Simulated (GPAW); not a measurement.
## CsPbCl3: what the settings do to the optical spectrum

How far do the settings move the optical read-outs of CsPbCl3?

Calculated with GPAW 26.7.0; DFT, PBE, plane-wave PAW (GPAW data sets), scalar-relativistic, RPA, optical limit.

## Step 1: The structure

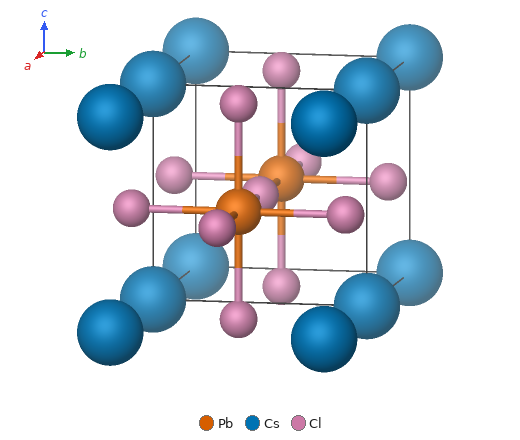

The starting structure, seen slightly off an axis (lead orange, caesium blue, chlorine pink). 2×1×1 cells are drawn. Some periodic images of atoms are drawn too.

Coordinates:

```xyz
5
Lattice="5.6050 0.0000 0.0000 0.0000 5.6050 0.0000 0.0000 0.0000 5.6050" Properties=species:S:1:pos:R:3 pbc="T T T"
Pb    2.8025    2.8025    2.8025
Cs    0.0000    0.0000    0.0000
Cl    2.8025    0.0000    2.8025
Cl    0.0000    2.8025    2.8025
Cl    2.8025    2.8025    0.0000
```

## Step 2: Bands for the response

At the fixed density, many empty bands are solved on the mesh of the response, since the spectrum sums over them.

This step: DFT, PBE, plane-wave PAW (GPAW data sets), scalar-relativistic, bands at fixed density (GPAW 26.7.0).

Input file nscf.py:

```python
from ase.dft.bandgap import bandgap
from gpaw import GPAW, FermiDirac

calc = GPAW('gs.gpw').fixed_density(kpts={'size': (6, 6, 6), 'gamma': True}, nbands=151, convergence={'bands': 145},
                                    occupations=FermiDirac(0.001), txt='nscf.txt')
print('gap (eV)', bandgap(calc, output=None)[0])
print('direct gap (eV)', bandgap(calc, direct=True, output=None)[0])
print('top band over the Fermi level (eV)', min(calc.get_eigenvalues(kpt=k)[144] for k in range(len(calc.get_ibz_k_points()))) - calc.get_fermi_level())
calc.write('full.gpw', mode='all')
```

On the command line:

```sh
OMP_NUM_THREADS=1 python nscf.py
```

Numbers of over 12 decimals in the logs are rounded to 6 here.

The program printed:

```text
Diagonalizing LCAO Hamiltonian
Converting LCAO to pw mode
convergence criteria:
- Maximum integral of absolute [eigenst]ate change: 4e-08 eV^2 / valence electron
maximum number of iterations: 150

SCF iterations
|iter     |      energy | eigst |  dens |
|iter:   1||             | +4.01 |       |
|iter:   2||             | +2.88 |       |
|iter:   3||             | +1.99 |       |
[...]
|iter:  30||             | -6.98 |       |
|iter:  31||             | -6.95 |       |
|iter:  32||             | -7.42c|       |
SCF steps: 32
  __  _  _
 | _ |_)|_||  |
 |__||  | ||/\| - 26.7.0

Versions:
  Python: 3.12.14
  ASE:    3.29.0
  Numpy:  2.5.5
  Scipy:  1.18.1
  Libxc:  7.0.0

Input parameters:
  mode=PW(ecut=500.0),
  convergence={'bands': 145},
  gpts=array([30, 30, 30]),
  kpts=MonkhorstPack(size=(6, 6, 6), gamma=True),
  maxiter=150,
  nbands=151,
  occupations=Occupations(name='fermi-dirac', width=0.001, fixmagmom=False),
  parallel={},
  xc=XC(name='PBE')

--- standard output ---
gap (eV) 1.866316
direct gap (eV) 1.866316
top band over the Fermi level (eV) 39.050614
```

It took 14 min on 1 thread of Arm Neoverse V1, shared host; peak memory 0.45 GiB.

Read-outs, printed or worked out from the files:

| Item | Value |
| --- | --- |
| gap on the k-mesh | 1.866 eV |
| direct gap on the mesh | 1.866 eV |

## Step 3: Dielectric function, RPA

Transitions between filled and empty bands, summed over the zone, give the optical response, so mesh, band count and broadening shape it.

The induced potential is part of this response.

This step: DFT, PBE, plane-wave PAW (GPAW data sets), scalar-relativistic, RPA, optical limit (GPAW 26.7.0).

Input file df.py:

```python
from gpaw.response.df import DielectricFunction

df = DielectricFunction('full.gpw', frequencies={'type': 'nonlinear', 'domega0': 0.03, 'omega2': 8},
                        ecut=50,
                        eta=0.15,
                        nbands=145,
                        txt='df.txt')
for direction in ['x']:
    df.get_dielectric_function(xc='RPA', direction=direction, filename=f'df_{direction}.csv')
```

On the command line:

```sh
OMP_NUM_THREADS=1 python df.py
```

The program printed:

```text
Using integrator: PointIntegrator
NonLinearFrequencyDescriptor(from 0.000 to 63.145 eV, 494 points)
Nonperiodic BCs:  [False False False]
Using integrator: PointIntegrator
NonLinearFrequencyDescriptor(from 0.000 to 63.145 eV, 494 points)
Nonperiodic BCs:  [False False False]

Calculating chi0 body with:
    Ground state adapter containing:
    Number of spins: 1
    Number of kpoints: 216
    Number of irreducible kpoints: 20
    Number of completely occupied states: 22
    Number of partially occupied states: 22

    Linear response parametrization:
    q_c: [0.0, 0.0, 0.0]
[...]
Calculating chi0 optical extensions with:
    Ground state adapter containing:
    Number of spins: 1
    Number of kpoints: 216
    Number of irreducible kpoints: 20
    Number of completely occupied states: 22
    Number of partially occupied states: 22

    Linear response parametrization:
    Number of frequency points: 494
    Planewave cutoff: 50.0
    Number of bands: 145
    Number of planewaves: 147
    Broadening (eta): 0.15
Integrating chi0 head and wings.

Symmetries of q_c:
    Direct symmetries (Uq -> q): 48
    Indirect symmetries (TUq -> q): 0
In total 48 allowed symmetries.

20 groups of equivalent kpoints. 90.740741% reduction.

Integral kind: spectral function wings
```

The job ended after 74 s (1 thread; peak memory 0.79 GiB).

Read-outs, printed or worked out from the files:

- electronic dielectric constant ε∞, mean over x, y and z (by symmetry where fewer were run): 3.931
- main peak of Im epsilon, first axis: 3.621 eV

The Im ε, E ∥ x has structure finer than the step of the table below, so its rows give means over 1 eV, whole bins alone (the curve runs from 0 to 14.0 eV). Peaks (eV: height): 2.4: 1.97, 3.0: 3.20, 3.6: 3.74, 4.4: 3.18, 8.0: 2.14, 11.2: 1.91.

Values under the direct gap are tails of Lorentzian lines. Im ε, E ∥ x against photon energy; means over each step:

| photon energy (eV) | Im ε, E ∥ x |
| --- | --- |
| 1 | 0.0781 |
| 2 | 0.818 |
| 3 | 2.09 |
| 4 | 2.89 |
| 5 | 2.71 |
| 6 | 2.37 |
| 7 | 1.83 |
| 8 | 1.88 |
| 9 | 1.58 |
| 10 | 1.08 |
| 11 | 1.54 |
| 12 | 1.23 |
| 13 | 1.32 |

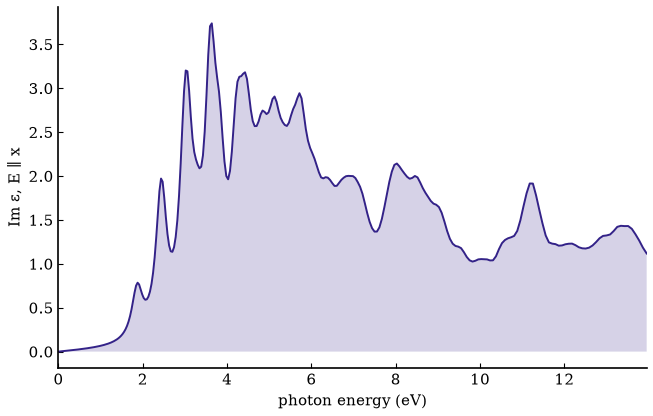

Im ε, E ∥ x, plotted against photon energy.

## Step 4: Scissors of 0.4 eV

A scissors shift moves all empty bands up rigidly, as a cheap stand-in for the quasiparticle correction.

df.py, as its differences from that of step 3:

```diff
@@ -6,2 +6,3 @@
                         nbands=145,
+                        eshift=0.4,
                         txt='df.txt')
```

On the command line:

```sh
OMP_NUM_THREADS=1 python df.py
```

The program printed:

```text
Using integrator: PointIntegrator
NonLinearFrequencyDescriptor(from 0.000 to 63.145 eV, 494 points)
Nonperiodic BCs:  [False False False]
Using integrator: PointIntegrator
NonLinearFrequencyDescriptor(from 0.000 to 63.145 eV, 494 points)
Nonperiodic BCs:  [False False False]

Calculating chi0 body with:
    Ground state adapter containing:
    Number of spins: 1
    Number of kpoints: 216
    Number of irreducible kpoints: 20
    Number of completely occupied states: 22
    Number of partially occupied states: 22

    Linear response parametrization:
    q_c: [0.0, 0.0, 0.0]
[...]
Calculating chi0 optical extensions with:
    Ground state adapter containing:
    Number of spins: 1
    Number of kpoints: 216
    Number of irreducible kpoints: 20
    Number of completely occupied states: 22
    Number of partially occupied states: 22

    Linear response parametrization:
    Number of frequency points: 494
    Planewave cutoff: 50.0
    Number of bands: 145
    Number of planewaves: 147
    Broadening (eta): 0.15
Integrating chi0 head and wings.

Symmetries of q_c:
    Direct symmetries (Uq -> q): 48
    Indirect symmetries (TUq -> q): 0
In total 48 allowed symmetries.

20 groups of equivalent kpoints. 90.740741% reduction.

Integral kind: spectral function wings
```

The job ended after 73 s (1 thread; peak memory 0.79 GiB).

This step gave:

```
electronic dielectric constant ε∞, mean over x, y and z (by symmetry where fewer were run) : 3.720
main peak of Im epsilon, first axis                                                        : 4.023 eV
```

The Im ε has structure finer than the step of the table below, so its rows give means over 1 eV, whole bins alone (the curve runs from 0 to 14.0 eV). Peaks (eV: height): base run 2.4: 1.97, 3.0: 3.20, 3.6: 3.74, 4.4: 3.18, 8.0: 2.14, 11.2: 1.91; scissors of 0.4 eV 2.9: 1.95, 3.4: 3.22, 4.0: 3.74, 4.8: 3.19, 8.4: 2.14, 11.6: 1.94.

The runs together. The Im ε by photon energy; means over each step:

| photon energy (eV) | base run | scissors of 0.4 eV |
| --- | --- | --- |
| 1 | 0.0781 | 0.0450 |
| 2 | 0.818 | 0.368 |
| 3 | 2.09 | 1.66 |
| 4 | 2.89 | 2.65 |
| 5 | 2.71 | 2.82 |
| 6 | 2.37 | 2.65 |
| 7 | 1.83 | 1.98 |
| 8 | 1.88 | 1.73 |
| 9 | 1.58 | 1.86 |
| 10 | 1.08 | 1.17 |
| 11 | 1.54 | 1.28 |
| 12 | 1.23 | 1.45 |
| 13 | 1.32 | 1.24 |

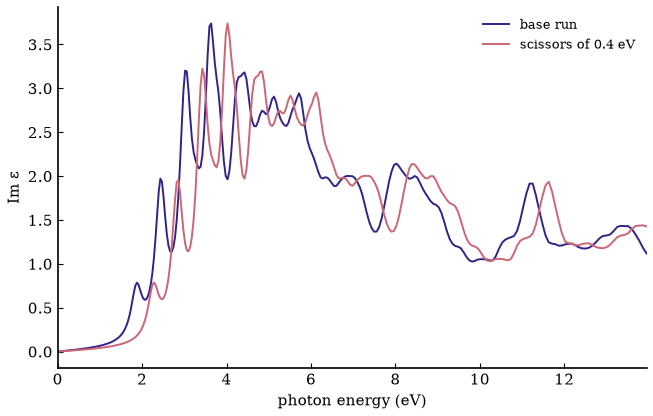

Im ε, plotted against photon energy.

ε∞ goes from 3.93 to 3.72 and the main peak goes from 3.62 to 4.02 eV, at about the same cost with the bands' step included (this step alone took 73 s, against 74 s).

## Step 5: Scissors of 0.8 eV

The gap is opened by hand; the transitions move up and the static response falls.

df.py, as its differences from that of step 4:

```diff
@@ -6,3 +6,3 @@
                         nbands=145,
-                        eshift=0.4,
+                        eshift=0.8,
                         txt='df.txt')
```

On the command line:

```sh
OMP_NUM_THREADS=1 python df.py
```

The program printed:

```text
Using integrator: PointIntegrator
NonLinearFrequencyDescriptor(from 0.000 to 63.145 eV, 494 points)
Nonperiodic BCs:  [False False False]
Using integrator: PointIntegrator
NonLinearFrequencyDescriptor(from 0.000 to 63.145 eV, 494 points)
Nonperiodic BCs:  [False False False]

Calculating chi0 body with:
    Ground state adapter containing:
    Number of spins: 1
    Number of kpoints: 216
    Number of irreducible kpoints: 20
    Number of completely occupied states: 22
    Number of partially occupied states: 22

    Linear response parametrization:
    q_c: [0.0, 0.0, 0.0]
[...]
Calculating chi0 optical extensions with:
    Ground state adapter containing:
    Number of spins: 1
    Number of kpoints: 216
    Number of irreducible kpoints: 20
    Number of completely occupied states: 22
    Number of partially occupied states: 22

    Linear response parametrization:
    Number of frequency points: 494
    Planewave cutoff: 50.0
    Number of bands: 145
    Number of planewaves: 147
    Broadening (eta): 0.15
Integrating chi0 head and wings.

Symmetries of q_c:
    Direct symmetries (Uq -> q): 48
    Indirect symmetries (TUq -> q): 0
In total 48 allowed symmetries.

20 groups of equivalent kpoints. 90.740741% reduction.

Integral kind: spectral function wings
```

Wall time 74 s (1 thread); peak memory 0.79 GiB.

This step gave:

```
electronic dielectric constant ε∞, mean over x, y and z (by symmetry where fewer were run) : 3.545
main peak of Im epsilon, first axis                                                        : 4.424 eV
```

The Im ε has structure finer than the step of the table below, so its rows give means over 1 eV, whole bins alone (the curve runs from 0 to 14.0 eV). Peaks (eV: height): base run 2.4: 1.97, 3.0: 3.20, 3.6: 3.74, 4.4: 3.18, 8.0: 2.14, 11.2: 1.91; scissors of 0.8 eV 3.3: 1.95, 3.8: 3.24, 4.4: 3.74, 5.2: 3.19, 8.8: 2.15, 12.0: 1.94.

The runs together. Table of Im ε by photon energy; means over each step:

| photon energy (eV) | base run | scissors of 0.8 eV |
| --- | --- | --- |
| 1 | 0.0781 | 0.0306 |
| 2 | 0.818 | 0.138 |
| 3 | 2.09 | 1.04 |
| 4 | 2.89 | 2.52 |
| 5 | 2.71 | 2.75 |
| 6 | 2.37 | 2.74 |
| 7 | 1.83 | 2.20 |
| 8 | 1.88 | 1.74 |
| 9 | 1.58 | 1.97 |
| 10 | 1.08 | 1.44 |
| 11 | 1.54 | 1.11 |
| 12 | 1.23 | 1.55 |
| 13 | 1.32 | 1.21 |

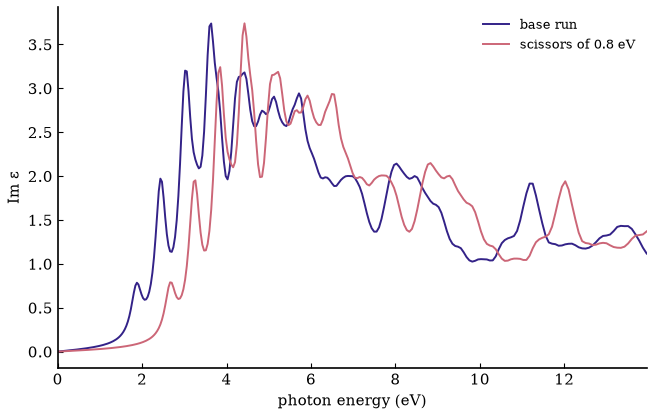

Im ε, plotted against photon energy.

ε∞ goes from 3.93 to 3.54 and the main peak goes from 3.62 to 4.42 eV, at about the same cost with the bands' step included (this step alone took 74 s, against 74 s).

## Step 6: Scissors of 1.2 eV

df.py, as its differences from that of step 5:

```diff
@@ -6,3 +6,3 @@
                         nbands=145,
-                        eshift=0.8,
+                        eshift=1.2,
                         txt='df.txt')
```

On the command line:

```sh
OMP_NUM_THREADS=1 python df.py
```

The program printed:

```text
Using integrator: PointIntegrator
NonLinearFrequencyDescriptor(from 0.000 to 63.145 eV, 494 points)
Nonperiodic BCs:  [False False False]
Using integrator: PointIntegrator
NonLinearFrequencyDescriptor(from 0.000 to 63.145 eV, 494 points)
Nonperiodic BCs:  [False False False]

Calculating chi0 body with:
    Ground state adapter containing:
    Number of spins: 1
    Number of kpoints: 216
    Number of irreducible kpoints: 20
    Number of completely occupied states: 22
    Number of partially occupied states: 22

    Linear response parametrization:
    q_c: [0.0, 0.0, 0.0]
[...]
Calculating chi0 optical extensions with:
    Ground state adapter containing:
    Number of spins: 1
    Number of kpoints: 216
    Number of irreducible kpoints: 20
    Number of completely occupied states: 22
    Number of partially occupied states: 22

    Linear response parametrization:
    Number of frequency points: 494
    Planewave cutoff: 50.0
    Number of bands: 145
    Number of planewaves: 147
    Broadening (eta): 0.15
Integrating chi0 head and wings.

Symmetries of q_c:
    Direct symmetries (Uq -> q): 48
    Indirect symmetries (TUq -> q): 0
In total 48 allowed symmetries.

20 groups of equivalent kpoints. 90.740741% reduction.

Integral kind: spectral function wings
```

The job ended after 72 s (1 thread; peak memory 0.79 GiB).

Numbers from this step:

```
electronic dielectric constant ε∞, mean over x, y and z (by symmetry where fewer were run) : 3.395
main peak of Im epsilon, first axis                                                        : 4.822 eV
```

The Im ε has structure finer than the step of the table below, so its rows give means over 1 eV, whole bins alone (the curve runs from 0 to 14.0 eV). Peaks (eV: height): base run 2.4: 1.97, 3.0: 3.20, 3.6: 3.74, 4.4: 3.18, 8.0: 2.14, 11.2: 1.91; scissors of 1.2 eV 3.6: 1.99, 4.2: 3.25, 4.8: 3.74, 5.6: 3.19, 9.2: 2.15, 12.4: 1.95.

The runs together. The Im ε by photon energy; means over each step:

| photon energy (eV) | base run | scissors of 1.2 eV |
| --- | --- | --- |
| 1 | 0.0781 | 0.0224 |
| 2 | 0.818 | 0.0697 |
| 3 | 2.09 | 0.517 |
| 4 | 2.89 | 1.99 |
| 5 | 2.71 | 2.73 |
| 6 | 2.37 | 2.83 |
| 7 | 1.83 | 2.50 |
| 8 | 1.88 | 1.94 |
| 9 | 1.58 | 1.78 |
| 10 | 1.08 | 1.75 |
| 11 | 1.54 | 1.11 |
| 12 | 1.23 | 1.45 |
| 13 | 1.32 | 1.33 |

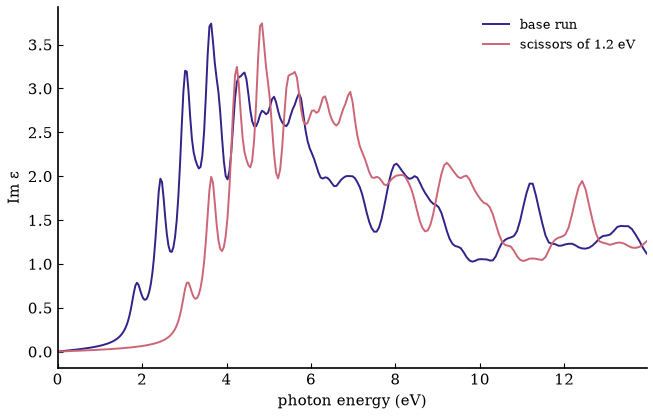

Im ε against photon energy.

ε∞ goes from 3.93 to 3.40 and the main peak goes from 3.62 to 4.82 eV, at about the same cost with the bands' step included (this step alone took 72 s, against 74 s).

## Step 7: Scissors of 1.6 eV

df.py, as its differences from that of step 6:

```diff
@@ -6,3 +6,3 @@
                         nbands=145,
-                        eshift=1.2,
+                        eshift=1.6,
                         txt='df.txt')
```

On the command line:

```sh
OMP_NUM_THREADS=1 python df.py
```

The program printed:

```text
Using integrator: PointIntegrator
NonLinearFrequencyDescriptor(from 0.000 to 63.145 eV, 494 points)
Nonperiodic BCs:  [False False False]
Using integrator: PointIntegrator
NonLinearFrequencyDescriptor(from 0.000 to 63.145 eV, 494 points)
Nonperiodic BCs:  [False False False]

Calculating chi0 body with:
    Ground state adapter containing:
    Number of spins: 1
    Number of kpoints: 216
    Number of irreducible kpoints: 20
    Number of completely occupied states: 22
    Number of partially occupied states: 22

    Linear response parametrization:
    q_c: [0.0, 0.0, 0.0]
[...]
Calculating chi0 optical extensions with:
    Ground state adapter containing:
    Number of spins: 1
    Number of kpoints: 216
    Number of irreducible kpoints: 20
    Number of completely occupied states: 22
    Number of partially occupied states: 22

    Linear response parametrization:
    Number of frequency points: 494
    Planewave cutoff: 50.0
    Number of bands: 145
    Number of planewaves: 147
    Broadening (eta): 0.15
Integrating chi0 head and wings.

Symmetries of q_c:
    Direct symmetries (Uq -> q): 48
    Indirect symmetries (TUq -> q): 0
In total 48 allowed symmetries.

20 groups of equivalent kpoints. 90.740741% reduction.

Integral kind: spectral function wings
```

It took 72 s on 1 thread; peak memory 0.79 GiB.

Read-outs, printed or worked out from the files:

| Item | Value |
| --- | --- |
| electronic dielectric constant ε∞, mean over x, y and z (by symmetry where fewer were run) | 3.267 |
| main peak of Im epsilon, first axis | 5.225 eV |

(Continued in part 2 of 2.)

[Machine, clock and banner lines and Python warnings are left out of the logs.]

[Logs are printed without paths, hosts, clocks, repeated set-up lines and the standing remarks that a program may print on its own settings, such as how far it seeks lower states.]

[Hosts, paths, dates, database ids (printed as entryN), source tags and the programs' standing remarks are cut or masked in the printed files.]
